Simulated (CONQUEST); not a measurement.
## Al2Pd: single-point calculation at one volume of an equation of state

- system: Al2Pd (Fm-3m, 6 atoms in the cell)
- method: Kohn-Sham DFT of a periodic cell, PBEsol, PseudoDojo NC PBEsol, no spin polarisation (CONQUEST 1.3)

The structure derives from a Materials Project entry. It belongs to a series of runs on one base structure; here: volume scaled by 1.02.

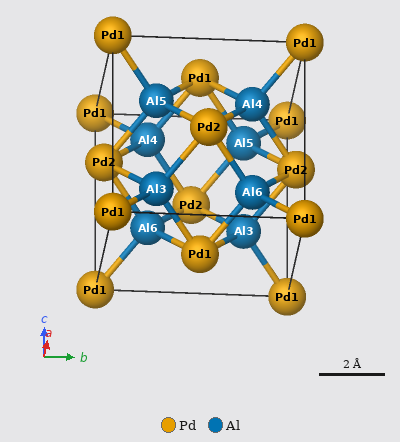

Figure 1. The structure (ball-and-stick view of the cell 2 times as large as that of the calculation, set on its symmetry axes, seen at an oblique angle; atoms are numbered from 1 in the order of the input). Near neighbours in the crystal (not all of them lie inside the picture): Pd has 8 Al at 2.57 Å; Al has 4 Pd at 2.57 Å.

**Summary**

```csv
quantity,value
outcome,converged
space group (tolerance 0.01 Å),Fm-3m (225)
electrons treated,48
free energy,−7624.1685 eV
Fermi energy,−5.790 eV
gap on the k-point mesh,none (metallic)
pressure,−0.92 GPa
largest force (length of the vector),under 0.001 eV/Å
hardware,"1 thread of Intel Xeon @ 2.50GHz (Skylake/Cascade Lake), 32 GiB of memory available, shared host"
wall time,3.3 min
peak memory,1.1 GiB
```

**Input file**
```
IO.Title Al2Pd
IO.Coordinates coords.dat
IO.FractionalAtomicCoords T
IO.Iprint 2
IO.Iprint_init 1
General.NumberOfSpecies 2
General.PseudopotentialType hamann
AtomMove.TypeOfRun static
AtomMove.FullStress T
Grid.PointsAlongX 40
Grid.PointsAlongY 40
Grid.PointsAlongZ 60
DM.SolutionMethod diagon
Diag.MPMesh T
Diag.GammaCentred T
Diag.MPMeshX 7
Diag.MPMeshY 7
Diag.MPMeshZ 5
Diag.kT 0.00183747
minE.SCTolerance 1e-6
SC.MaxIters 100
IO.AtomChargeOutput T
%block ChemicalSpeciesLabel
1 106.420 Pd
2 26.980 Al
%endblock
```

Launch command:
```bash
OMP_NUM_THREADS=1 Conquest
```

**The program's output**
```
Simulation cell dimensions:     7.9348 a0 x     7.9348 a0 x    11.2215 a0

      Atomic coordinates (a0)
         Atom         X         Y         Z  Species
            1    0.0000    0.0000    0.0000        1
            2    3.9674    3.9674    5.6107        1
            3    0.0000    3.9674    2.8054        2
            4    3.9674    0.0000    8.4161        2
            5    0.0000    3.9674    8.4161        2
            6    3.9674    0.0000    2.8054        2

         Monkhorst-Pack mesh:   7 x   7 x   5 gamma-centred
        This calculation includes non-local pseudopotentials,
         with a maximum core radius of      8.23709393

    Job title: Al2Pd
    Job to be run: static calculation

    Ground state search:
      Support functions represented with PAO basis
      1:1 PAO to SF mapping
      Non-spin-polarised electrons
      Solving for the K matrix using diagonalisation
      Using Fermi-Dirac smearing

    Integration grid size:     40 x   40 x   60

    Integration grid spacing:  0.198 a0 x 0.198 a0 x 0.187 a0

    Number of species:  2
    --------------------------------------------------------
    |   #  mass (au)  Charge (e)  SF Rad (a0)  NSF  Label  |
    --------------------------------------------------------
    |   1    106.420      18.000        7.736   19  Pd     |
    |   2     26.980       3.000        8.530   13  Al     |
    --------------------------------------------------------
          SCF tolerance:                 0.00000100
          SCF iterations:               100

    LibXC version:  6. 2. 2
    Using the GGA functional Perdew, Burke & Ernzerhof SOL
    Using the GGA functional Perdew, Burke & Ernzerhof SOL

           radial cut-off to be used is taken to be max PAO cut-off radius for this species:    7.492897

           greatest ang. mom. for making density from PAOs:  2

           radial cut-off to be used is taken to be max PAO cut-off radius for this species:    8.237094

           greatest ang. mom. for making density from PAOs:  2
    Minimum blocs/proc is     1500. Maximum blocs/proc is     1500
    set_atom_dens: In set_atomic_density, electrons :      48.000000000000
 matrix_size & matrix_size_padH =           90          90

    Screened ion int: energy:    -224.722889771015 Ha

    new_SC_potl: Starting.  Tolerance:  0.10000E-05

    PulayMixSC: Starting Pulay mixing, A_up =  0.500 A_dn =  0.500
    PulayMixSC: Spin non-polarised calculation.
          Harris-Foulkes Energy            :      -280.217485748647562 Ha
          GroundState Energy (E-(1/2)TS)   :      -280.218014841986303 Ha
          Free Energy (E-TS)               :      -280.218543935324988 Ha
          DFT Total Energy                 :      -280.085213979711739 Ha
          Total number of electrons        :        47.999999999998082
    PulayMixSC: Pulay iteration     1 residual:              0.38145E-02
          Harris-Foulkes Energy            :      -280.220914335366729 Ha
          GroundState Energy (E-(1/2)TS)   :      -280.221379877784045 Ha
          Free Energy (E-TS)               :      -280.221845420201305 Ha
          DFT Total Energy                 :      -280.080040893142950 Ha
          Total number of electrons        :        48.000066714646316
    PulayMixSC: Pulay iteration     2 residual:              0.28563E-02
          Harris-Foulkes Energy            :      -280.183440711083222 Ha
          GroundState Energy (E-(1/2)TS)   :      -280.183945234011446 Ha
          Free Energy (E-TS)               :      -280.184449756939671 Ha
          DFT Total Energy                 :      -280.179959106528713 Ha
          Total number of electrons        :        48.000088033644815
    PulayMixSC: Pulay iteration     3 residual:              0.80479E-03
          Harris-Foulkes Energy            :      -280.182068511773480 Ha
          GroundState Energy (E-(1/2)TS)   :      -280.182565679754191 Ha
          Free Energy (E-TS)               :      -280.183062847734845 Ha
          DFT Total Energy                 :      -280.181927977786700 Ha
          Total number of electrons        :        48.000132332589040
    PulayMixSC: Pulay iteration     4 residual:              0.86111E-04
          Harris-Foulkes Energy            :      -280.182060377097685 Ha
          GroundState Energy (E-(1/2)TS)   :      -280.182554076115366 Ha
          Free Energy (E-TS)               :      -280.183047775132991 Ha
          DFT Total Energy                 :      -280.181965516269713 Ha
          Total number of electrons        :        48.000132827283380
    PulayMixSC: Pulay iteration     5 residual:              0.80082E-04
          Harris-Foulkes Energy            :      -280.182034956449456 Ha
          GroundState Energy (E-(1/2)TS)   :      -280.182530213290249 Ha
          Free Energy (E-TS)               :      -280.183025470131042 Ha
          DFT Total Energy                 :      -280.182034821748061 Ha
          Total number of electrons        :        48.000132764436799
    PulayMixSC: Pulay iteration     6 residual:              0.28400E-05
          Harris-Foulkes Energy            :      -280.182035090248974 Ha
          GroundState Energy (E-(1/2)TS)   :      -280.182530361490137 Ha
          Free Energy (E-TS)               :      -280.183025632731301 Ha
          DFT Total Energy                 :      -280.182035018886609 Ha
          Total number of electrons        :        48.000133409213554
    PulayMixSC: Pulay iteration     7 residual:              0.20979E-05
          Harris-Foulkes Energy            :      -280.182034615878592 Ha
          GroundState Energy (E-(1/2)TS)   :      -280.182529931048919 Ha
          Free Energy (E-TS)               :      -280.183025246219302 Ha
          DFT Total Energy                 :      -280.182034615880411 Ha
          Total number of electrons        :        48.000134382948204
    PulayMixSC: Pulay iteration     8 residual:              0.69873E-08
    PulayMixSC: Reached SCF tolerance of  0.69873E-08 after      8 iterations
      | Number of electrons      =        48.000134
      |* band energy as 2Tr[K.H] =       -49.975644476064197 Ha
      |  screened ion-ion energy =      -224.722889771014650 Ha
      |  Ha correction           =         1.600423257360772 Ha
      |  XC correction           =        -7.083923652026445 Ha
      | GS Energy as E-(1/2)TS   =      -280.182529931048919 Ha
      | Free Energy as E-TS      =      -280.183025246219302 Ha
      |* Harris-Foulkes energy   =      -280.182034615878592 Ha
      |* DFT total energy        =      -280.182034615880411 Ha
      |  estimated accuracy      =         0.000000000001819 Ha

    force: Forces on atoms (Ha/a0)
    force:  Atom   X              Y              Z
    force:     1  -0.0000000000  -0.0000000000   0.0000000000
    force:     2  -0.0000000000  -0.0000000000   0.0000000000
    force:     3   0.0000000000   0.0000000000  -0.0000000000
    force:     4   0.0000000000  -0.0000000000   0.0000000000
    force:     5  -0.0000000000   0.0000000000   0.0000000000
    force:     6   0.0000000000   0.0000000000  -0.0000000000

    force: Maximum force :        0.00000000(Ha/a0) on atom         6 in z direction
    force: Force Residual:        0.00000000 Ha/a0
    force: Total stress:          0.40347533     0.00000000    -0.00000000 GPa
                             0.00000000     0.40347533    -0.00000000
                            -0.00000000    -0.00000000     1.94856440
    force: Average pressure:     -0.91850502 GPa

    force: Finished force
    get_E_and_F: Change in energy during last step of electronic optimisation:  0.47437E-06

    BIBLIOGRAPHY: Please consider citing the following references in the conquest.bib file

    CONQUEST:         Bowler2002pt, Miyazaki2004, Nakata2020
    Basis:            Bowler2019
    DM:               Bowler:2006xr
    Pseudopotentials: Hamann2013, Bowler2019
    XC references from LibXC:
```

**File coords.dat**
```
    7.9347678762     0.0000000000     0.0000000000
    0.0000000000     7.9347678762     0.0000000000
    0.0000000000     0.0000000000    11.2214563429
6
  0.0000000000   0.0000000000   0.0000000000 1 T T T
  0.5000000000   0.5000000000   0.5000000000 1 T T T
  0.0000000000   0.5000000000   0.2500000000 2 T T T
  0.5000000000   0.0000000000   0.7500000000 2 T T T
  0.0000000000   0.5000000000   0.7500000000 2 T T T
  0.5000000000   0.0000000000   0.2500000000 2 T T T
```

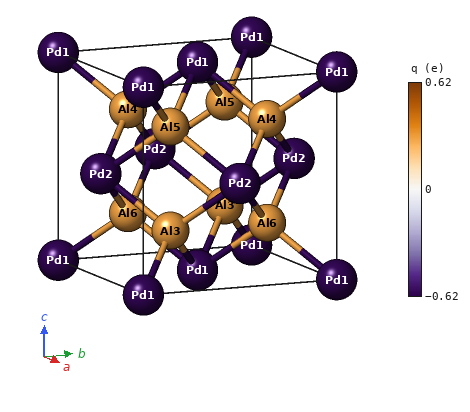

Figure 2. Mulliken charges, as the colour of each atom (ball-and-stick view of the cell 2 times as large as that of the calculation, set on its symmetry axes, seen slightly off an axis; atoms are numbered from 1 in the order of the input). By element: Pd −0.59 and Al +0.30 e.
